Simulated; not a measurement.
# Geometry relaxation, with input and output: AlN (part 1 of 2)

System: AlN (Cmc2₁, 4 atoms in the cell).
Method: DFT PBEsol, scalar-relativistic, plane waves, PAW, no spin polarisation.

The structure derives from an entry of the Crystallography Open Database. Figures and captions count atoms from 1; the log counts them from 0 in places.

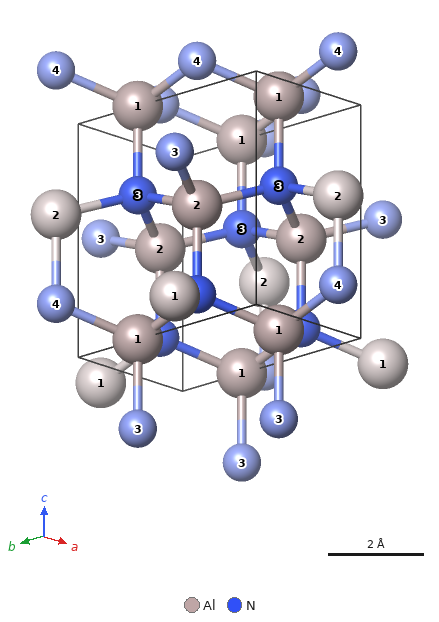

*The starting structure (ball-and-stick view of the cell 2 times as large as that of the calculation, set on its symmetry axes, seen at an oblique angle; neighbours outside the cell are drawn fainter; atoms are numbered from 1 in the order of the input).*

Near neighbours in the crystal (not all of them lie inside the picture): Al has 4 N at 1.84 to 1.98 Å; N has 4 Al at 1.84 to 1.98 Å.

**Input**
```yaml
crystal:
  lattice:
    - [3.1825784856, 0.0, 0.0]
    - [0.0, 5.1854260791, 0.0]
    - [1.5912892428, 0.0, 2.5988139424]
  atoms:
    - { symbol: Al, position: [0.3333333333, 0.0009968501, 0.3333333333] }
    - { symbol: Al, position: [0.6666666667, 0.5009968501, 0.6666666667] }
    - { symbol: "N", position: [0.3333333333, 0.6190031499, 0.3333333333] }
    - { symbol: "N", position: [0.6666666667, 0.1190031499, 0.6666666667] }
basis:
  ecutwfc: 420
kpoints:
  mp_grid: { grid: [10, 6, 10] }
hamiltonian:
  xc: pbesol
scf:
  occupations: { method: gaussian, width: 0.02 }
output:
  forces: true
  stress: true
  eigenvalues: true
  write_density: true
  write_potential: true
  elf: true
  volumetric_format: npy
relax:
  adjacent_minimum: "off"
  f_tol: 0.01
  max_steps: 50
  cell: { fix: [a, b, gamma], stress_tol: 0.1 }
```

Run as:
```bash
dft run input.yaml --threads 4 --pin off --max-ram 10240MiB --backend cpu --events-out ev --progress --plain --runs-dir out
```

**Log**
```
Engine: dft, x86_64-unknown-linux-gnu
Pseudopotentials: kind: paw
Pseudopotential: Al, paw, valence charge 3, recommended cutoff 420 eV (normal), Al.paw
Pseudopotential: N, paw, valence charge 5, recommended cutoff 420 eV (normal), N.paw
Functional definition: PBEsol
  exchange = pbesol_x
  correlation = pbesol_c
Crystal: 4 atoms, lattice volume = 42.888 Å³
Basis set: ecut = 420 eV, 821 PW (Γ), exchange–correlation on 48×72×48 points (8 copies of the dense FFT grid, shifted against one another)
Bands: 12, of which v1, the nominal top of the filled ones, is band 8 counted from 1 (7 counted from 0)
Symmetry: 4 space group operations
Space group: Cmc21 (ITA 36), of the structure as read, at distance tolerance 3.5e-5 Å
k-points: 124 of 600 (time reversal used)
Non-local potential: Al, projectors of the file, l = 0: 2, l = 1: 2, l = 2: 1
Non-local potential: N, projectors of the file, l = 0: 2, l = 1: 2, l = 2: 1
PAW form: soft (Blöchl's): semilocal exchange-correlation on the pseudo side does not see the compensation charge
PAW frozen core: Al, regenerated for the run's functional, and the local potential with it (the file was generated under x = pbe(κ = 0.804, μ = 0.2195149727645171), c = pbe(β = 0.06672455060314922))
PAW frozen core: N, regenerated for the run's functional, and the local potential with it (the file was generated under x = pbe(κ = 0.804, μ = 0.2195149727645171), c = pbe(β = 0.06672455060314922))
PAW one-centre angular grid: Al, 110 points (default); XC on 64 Gauss nodes
PAW one-centre angular grid: N, 110 points (default); XC on 64 Gauss nodes
Initial density: superposition of atomic densities (neutral atoms: chi_scale 0, normalization atom), corrected by the library's trained network
Initial wavefunctions: pseudopotential atomic-orbital guess
Functional: x = pbesol(κ = 0.804, μ = 0.12345679012345678), c = pbesol(β = 0.046)
SCF iter   1: F=—  HF=-1811.765590 eV  |F-HF|=—  |Δ(HF+E_count)|=         —  Δρ=1.03e-2  dr2=4.89e-2  ethr=1.77e-3  ⟨swp⟩=6.2  Hψ=10183  notcnv=0
preconditioner: auto → none  [insulator: Δε(μ)=3.712 eV  Ē_g=12.729 eV  σ=0.020 eV  W_gap=1.00  n_scr=2 (ndim 8)  ℏωp=22.7 eV  f_vac=0.000  D(μ)=0.00/eV (n_scr^D=0)  ε∞_Penn≈4.2]
SCF iter   2: F=—  HF=-1811.751851 eV  |F-HF|=—  |Δ(HF+E_count)|=   1.37e-2  Δρ=1.30e-3  dr2=7.71e-4  ethr=3.06e-4  ⟨swp⟩=3.0  Hψ=3713  notcnv=0
SCF iter   3: F=—  HF=-1811.751702 eV  |F-HF|=—  |Δ(HF+E_count)|=   1.49e-4  Δρ=4.74e-4  dr2=5.41e-5  ethr=4.82e-6  ⟨swp⟩=2.0  Hψ=2352  notcnv=0
SCF iter   4: F=—  HF=-1811.751566 eV  |F-HF|=—  |Δ(HF+E_count)|=   1.36e-4  Δρ=2.28e-5  dr2=8.71e-8  ethr=6.25e-10  ⟨swp⟩=7.6  Hψ=11487  notcnv=0
iter 5 did not close the SCF: its close was put off for the readings that it lacked (scf_convergence_deferred on its scf_iter line)
SCF iter   5: F=-1811.751566 eV  HF=-1811.751566 eV  |F-HF|=2.58e-10  |Δ(HF+E_count)|=   4.11e-8  Δρ=2.07e-6  dr2=1.02e-9  ethr=5.44e-10  ⟨swp⟩=2.3  Hψ=2515  notcnv=0
SCF iter   6: F=-1811.751566 eV  HF=-1811.751566 eV  |F-HF|=1.21e-11  |Δ(HF+E_count)|=  1.71e-11  Δρ=4.37e-7  dr2=4.48e-11  ethr=6.35e-12  ⟨swp⟩=4.0  Hψ=7206  notcnv=0
SCF 1 converged in 6 iterations: F = -1811.751566 eV  dr2 = 4.48e-11
  greatest PAW one-centre occupation: 0.785 electrons in one spin orbital (limit 2), on the N atom at site 3 (counted from 0), in its partial waves of l = 0
relax step   1: F+E_penalty+E_count = -1811.75156572 eV  Δ(F+E_penalty+E_count) = +0.000e0 eV  max|allowed force component| = 6.803e-1 eV/Å  Δτ_max = 0.0000 Å  P = -3.386 GPa  Ω = 42.888 Å³  fix = [a, b, gamma]  reactions: a -7.866, b -14.792 GPa  (6 SCF iters, accepted)
Crystal: 4 atoms, lattice volume = 43.399 Å³
Basis set: ecut = 420 eV, 829 PW (Γ), exchange–correlation on 48×72×48 points (8 copies of the dense FFT grid, shifted against one another)
Initial density: handed on by an earlier stage of this run
Initial wavefunctions: those handed on with the density
iter 1 solved again at ethr=3.92e-5 eV; its pass at ethr=3.10e-3 eV (dr2=6.27e-3 eV) is discarded
SCF iter   1: F=—  HF=-1811.787355 eV  |F-HF|=—  |Δ(HF+E_count)|=         —  Δρ=3.60e-3  dr2=6.23e-3  ethr=3.92e-5  ⟨swp⟩=1.1  Hψ=10372  notcnv=0
preconditioner: auto → none  [insulator: Δε(μ)=3.714 eV  Ē_g=12.699 eV  σ=0.020 eV  W_gap=1.00  n_scr=6 (ndim 8)  ℏωp=22.5 eV  f_vac=0.000  D(μ)=0.00/eV (n_scr^D=0)  ε∞_Penn≈4.2]
SCF iter   2: F=—  HF=-1811.785272 eV  |F-HF|=—  |Δ(HF+E_count)|=   2.08e-3  Δρ=9.44e-4  dr2=3.27e-4  ethr=3.89e-5  ⟨swp⟩=2.4  Hψ=2738  notcnv=0
SCF iter   3: F=—  HF=-1811.785019 eV  |F-HF|=—  |Δ(HF+E_count)|=   2.53e-4  Δρ=2.39e-4  dr2=1.38e-5  ethr=2.05e-6  ⟨swp⟩=2.1  Hψ=2441  notcnv=0
iter 4 did not close the SCF: its close was put off for the readings that it lacked (scf_convergence_deferred on its scf_iter line)
SCF iter   4: F=-1811.785018 eV  HF=-1811.785018 eV  |F-HF|=1.30e-8  |Δ(HF+E_count)|=   1.59e-6  Δρ=3.39e-5  dr2=2.20e-7  ethr=8.65e-8  ⟨swp⟩=2.0  Hψ=2478  notcnv=0
iter 5 did not close the SCF: its close was put off for the readings that it lacked (scf_convergence_deferred on its scf_iter line)
SCF iter   5: F=-1811.785018 eV  HF=-1811.785018 eV  |F-HF|=2.33e-9  |Δ(HF+E_count)|=   4.81e-8  Δρ=5.46e-6  dr2=6.09e-9  ethr=1.37e-9  ⟨swp⟩=2.4  Hψ=2380  notcnv=0
SCF iter   6: F=-1811.785018 eV  HF=-1811.785018 eV  |F-HF|=2.73e-11  |Δ(HF+E_count)|=   2.98e-9  Δρ=4.91e-7  dr2=3.66e-11  ethr=3.81e-11  ⟨swp⟩=4.0  Hψ=7367  notcnv=0
SCF 2 converged in 6 iterations: F = -1811.785018 eV  dr2 = 3.66e-11
  greatest PAW one-centre occupation: 0.784 electrons in one spin orbital (limit 2), on the N atom at site 3 (counted from 0), in its partial waves of l = 0
relax step   2: F+E_penalty+E_count = -1811.78501790 eV  Δ(F+E_penalty+E_count) = -3.345e-2 eV  max|allowed force component| = 4.300e-1 eV/Å  Δτ_max = 0.0090 Å  P = -5.995 GPa  Ω = 43.399 Å³  energy of the carried Pulay correction = -1.604e-3 eV  fix = [a, b, gamma]  reactions: a -8.921, b -15.248 GPa  (6 SCF iters, dr2 threshold 4.00e-7 eV, accepted)
Crystal: 4 atoms, lattice volume = 43.772 Å³
Basis set: ecut = 420 eV, 857 PW (Γ), exchange–correlation on 48×72×48 points (8 copies of the dense FFT grid, shifted against one another)
iter 1 solved again at ethr=3.80e-5 eV; its pass at ethr=3.10e-3 eV (dr2=6.09e-3 eV) is discarded
SCF iter   1: F=—  HF=-1811.807917 eV  |F-HF|=—  |Δ(HF+E_count)|=         —  Δρ=3.66e-3  dr2=6.06e-3  ethr=3.80e-5  ⟨swp⟩=1.1  Hψ=10307  notcnv=0
preconditioner: auto → none  [insulator: Δε(μ)=3.644 eV  Ē_g=12.638 eV  σ=0.020 eV  W_gap=1.00  n_scr=6 (ndim 8)  ℏωp=22.5 eV  f_vac=0.000  D(μ)=0.00/eV (n_scr^D=0)  ε∞_Penn≈4.2]
SCF iter   2: F=—  HF=-1811.805685 eV  |F-HF|=—  |Δ(HF+E_count)|=   2.23e-3  Δρ=1.01e-3  dr2=3.47e-4  ethr=3.78e-5  ⟨swp⟩=2.7  Hψ=2811  notcnv=0
SCF iter   3: F=—  HF=-1811.805401 eV  |F-HF|=—  |Δ(HF+E_count)|=   2.84e-4  Δρ=2.25e-4  dr2=1.04e-5  ethr=2.17e-6  ⟨swp⟩=2.5  Hψ=2486  notcnv=0
iter 4 did not close the SCF: its close was put off for the readings that it lacked (scf_convergence_deferred on its scf_iter line)
SCF iter   4: F=-1811.805400 eV  HF=-1811.805400 eV  |F-HF|=7.43e-8  |Δ(HF+E_count)|=   7.02e-7  Δρ=3.36e-5  dr2=2.64e-7  ethr=6.51e-8  ⟨swp⟩=2.0  Hψ=2478  notcnv=0
iter 5 did not close the SCF: its close was put off for the readings that it lacked (scf_convergence_deferred on its scf_iter line)
SCF iter   5: F=-1811.805400 eV  HF=-1811.805400 eV  |F-HF|=1.19e-9  |Δ(HF+E_count)|=   4.28e-9  Δρ=4.88e-6  dr2=5.41e-9  ethr=1.65e-9  ⟨swp⟩=2.3  Hψ=2234  notcnv=0
SCF iter   6: F=-1811.805400 eV  HF=-1811.805400 eV  |F-HF|=1.32e-11  |Δ(HF+E_count)|=   1.74e-9  Δρ=4.56e-7  dr2=2.73e-11  ethr=3.38e-11  ⟨swp⟩=4.0  Hψ=7407  notcnv=0
SCF 3 converged in 6 iterations: F = -1811.805400 eV  dr2 = 2.73e-11
  greatest PAW one-centre occupation: 0.783 electrons in one spin orbital (limit 2), on the N atom at site 3 (counted from 0), in its partial waves of l = 0
relax step   3: F+E_penalty+E_count = -1811.80539993 eV  Δ(F+E_penalty+E_count) = -2.038e-2 eV  max|allowed force component| = 1.342e-1 eV/Å  Δτ_max = 0.0114 Å  P = -7.987 GPa  Ω = 43.772 Å³  energy of the carried Pulay correction = -2.763e-3 eV  fix = [a, b, gamma]  reactions: a -9.339, b -15.136 GPa  (6 SCF iters, dr2 threshold 4.00e-7 eV, accepted)
Crystal: 4 atoms, lattice volume = 43.701 Å³
iter 1 solved again at ethr=4.65e-6 eV; its pass at ethr=3.10e-3 eV (dr2=7.44e-4 eV) is discarded
SCF iter   1: F=—  HF=-1811.809024 eV  |F-HF|=—  |Δ(HF+E_count)|=         —  Δρ=1.38e-3  dr2=8.06e-4  ethr=4.65e-6  ⟨swp⟩=1.4  Hψ=9723  notcnv=0
preconditioner: auto → none  [insulator: Δε(μ)=3.636 eV  Ē_g=12.660 eV  σ=0.020 eV  W_gap=1.00  n_scr=6 (ndim 8)  ℏωp=22.5 eV  f_vac=0.000  D(μ)=0.00/eV (n_scr^D=0)  ε∞_Penn≈4.1]
SCF iter   2: F=—  HF=-1811.808741 eV  |F-HF|=—  |Δ(HF+E_count)|=   2.83e-4  Δρ=4.58e-4  dr2=6.65e-5  ethr=4.65e-6  ⟨swp⟩=2.3  Hψ=2396  notcnv=0
SCF iter   3: F=—  HF=-1811.808553 eV  |F-HF|=—  |Δ(HF+E_count)|=   1.88e-4  Δρ=1.03e-4  dr2=2.07e-6  ethr=4.15e-7  ⟨swp⟩=2.2  Hψ=2418  notcnv=0
iter 4 did not close the SCF: its close was put off for the readings that it lacked (scf_convergence_deferred on its scf_iter line)
SCF iter   4: F=-1811.808554 eV  HF=-1811.808554 eV  |F-HF|=2.32e-8  |Δ(HF+E_count)|=   5.80e-7  Δρ=1.14e-5  dr2=3.91e-8  ethr=1.29e-8  ⟨swp⟩=1.5  Hψ=1868  notcnv=0
iter 5 did not close the SCF: its close was put off for the readings that it lacked (scf_convergence_deferred on its scf_iter line)
SCF iter   5: F=-1811.808554 eV  HF=-1811.808554 eV  |F-HF|=1.80e-10  |Δ(HF+E_count)|=   6.21e-9  Δρ=2.53e-6  dr2=9.82e-10  ethr=2.45e-10  ⟨swp⟩=2.1  Hψ=2254  notcnv=0
SCF iter   6: F=-1811.808554 eV  HF=-1811.808554 eV  |F-HF|=7.28e-12  |Δ(HF+E_count)|=  3.42e-10  Δρ=2.63e-7  dr2=9.41e-12  ethr=6.13e-12  ⟨swp⟩=3.9  Hψ=6799  notcnv=0
SCF 4 converged in 6 iterations: F = -1811.808554 eV  dr2 = 9.41e-12
relax step   4: F+E_penalty+E_count = -1811.80855375 eV  Δ(F+E_penalty+E_count) = -3.154e-3 eV  max|allowed force component| = 1.683e-3 eV/Å  Δτ_max = 0.0103 Å  P = -7.845 GPa  Ω = 43.701 Å³  energy of the carried Pulay correction = -2.541e-3 eV  fix = [a, b, gamma]  reactions: a -9.052, b -14.529 GPa  (6 SCF iters, dr2 threshold 4.00e-7 eV, accepted)
Initial wavefunctions: pseudopotential atomic-orbital guess (no wavefunctions were taken with the density)
iter 1 solved again at ethr=2.16e-8 eV; its pass at ethr=3.10e-3 eV (dr2=3.46e-6 eV) is discarded
SCF iter   1: F=—  HF=-1811.811849 eV  |F-HF|=—  |Δ(HF+E_count)|=         —  Δρ=1.55e-4  dr2=1.40e-6  ethr=2.16e-8  ⟨swp⟩=3.0  Hψ=14380  notcnv=0
preconditioner: auto → none  [insulator: Δε(μ)=3.638 eV  Ē_g=12.658 eV  σ=0.020 eV  W_gap=1.00  n_scr=6 (ndim 8)  ℏωp=22.5 eV  f_vac=0.000  D(μ)=0.00/eV (n_scr^D=0)  ε∞_Penn≈4.2]
SCF iter   2: F=—  HF=-1811.811673 eV  |F-HF|=—  |Δ(HF+E_count)|=   1.76e-4  Δρ=7.40e-5  dr2=2.63e-7  ethr=8.72e-9  ⟨swp⟩=2.5  Hψ=2521  notcnv=0
SCF iter   3: F=—  HF=-1811.811674 eV  |F-HF|=—  |Δ(HF+E_count)|=   8.31e-7  Δρ=1.29e-5  dr2=1.41e-8  ethr=1.64e-9  ⟨swp⟩=2.9  Hψ=2591  notcnv=0
SCF iter   4: F=—  HF=-1811.811674 eV  |F-HF|=—  |Δ(HF+E_count)|=   2.34e-8  Δρ=1.20e-6  dr2=2.11e-10  ethr=8.82e-11  ⟨swp⟩=2.0  Hψ=2380  notcnv=0
iter 5 did not close the SCF: its close was put off for the readings that it lacked (scf_convergence_deferred on its scf_iter line)
SCF iter   5: F=-1811.811674 eV  HF=-1811.811674 eV  |F-HF|=2.27e-13  |Δ(HF+E_count)|=  1.79e-10  Δρ=1.07e-7  dr2=3.15e-12  ethr=1.32e-12  ⟨swp⟩=2.8  Hψ=2645  notcnv=0
SCF iter   6: F=-1811.811674 eV  HF=-1811.811674 eV  |F-HF|=4.55e-13  |Δ(HF+E_count)|=  2.27e-13  Δρ=2.70e-8  dr2=1.56e-13  ethr=1.00e-12  ⟨swp⟩=3.0  Hψ=5456  notcnv=0
SCF 5 converged in 6 iterations: F = -1811.811674 eV  dr2 = 1.56e-13
  greatest PAW one-centre occupation: 0.783 electrons in one spin orbital (limit 2), on the N atom at site 2 (counted from 0), in its partial waves of l = 0
relax step   5: F+E_penalty+E_count = -1811.81167426 eV  Δ(F+E_penalty+E_count) = -3.121e-3 eV  max|allowed force component| = 1.488e-3 eV/Å  Δτ_max = 0.0000 Å  P = -7.723 GPa  Ω = 43.701 Å³  fix = [a, b, gamma]  reactions: a -8.987, b -14.460 GPa  stress off target by 2.77e-1 GPa on what of the cell is left free  SCF on the basis re-selected at this cell (its energy is not comparable with the rows above)  (6 SCF iters)
basis re-selected at this cell: Δ(F+E_penalty+E_count) = -3.121e-3 eV, ΔP = +0.122 GPa vs the last step (what re-selecting the basis moved, of the pressure what is left beyond the Pulay correction that the steps carried, after the strain that the cell walked since its last selection, with what the two solves' SCF thresholds leave and, on support functions, any second-order correction that the steps lacked; it is no measure of the basis error at this ecutwfc). This SCF's stress stands 2.77e-1 GPa from its target on what of the cell is left free (relax.cell.stress_tol is 1.00e-1 GPa) and its largest allowed force component is 1.49e-3 eV/Å (relax.f_tol is 1.00e-2 eV/Å): not within both, so this SCF does not close the relaxation
Crystal: 4 atoms, lattice volume = 43.734 Å³
iter 1 solved again at ethr=8.58e-8 eV; its pass at ethr=3.10e-3 eV (dr2=1.37e-5 eV) is discarded
```

Run time: the PBEsol cell relaxation behind this (4 atoms in its input) took 42 s on 4 threads of Intel Xeon at 2.5 GHz (Skylake/Cascade Lake), with a peak memory of 0.44 GiB. The host was shared with other jobs. The program was a development build.
